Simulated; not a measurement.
# How the lattice of ZnAu takes up heat

ZnAu (space group Pm3̄m, No. 221), a = 3.186 Å. The phonons behind the curve were computed with PBE by density-functional perturbation theory on 4 × 4 × 4 wavevectors (a plane-wave cutoff of 420 eV and 16 × 16 × 16 k-points), at the computed lattice constants.

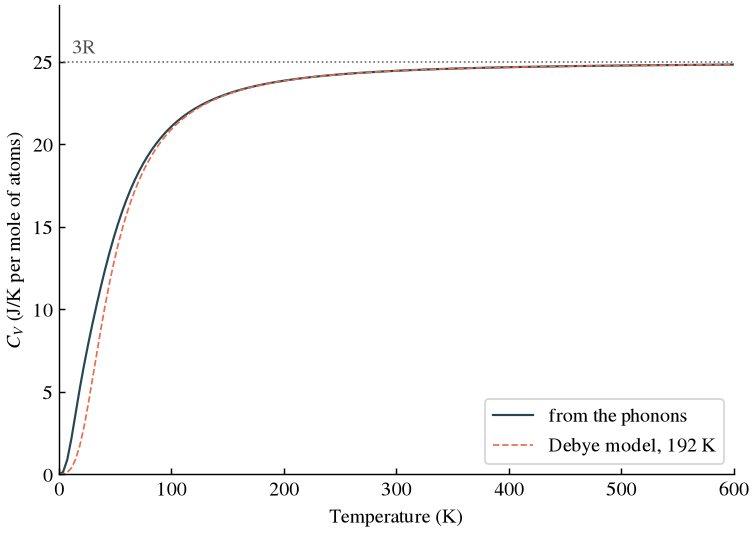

At 300 K the heat capacity is 24.4 J/K per mole of atoms, 98 % of the classical 3R = 24.9. Half of 3R is reached at 41 K and 90 % at 129 K. The highest phonon frequency is 161 cm⁻¹, which corresponds to 232 K: far below that temperature the stiffest modes are hardly excited. The dashed line is a Debye model with 192 K, taken from the second moment of the spectrum. It departs most near 22 K, where it is 3.7 J/K lower than the sum over the computed modes. All of this is harmonic, at constant volume.

Cost of the run (DFPT phonons, PBE, ZnAu, 2 atoms, k-mesh 16×16×16, cutoff 420 eV, q-mesh 4×4×4): 28 min of wall time on 4 threads of Intel Xeon at 2.50GHz (Skylake/Cascade Lake), shared host.
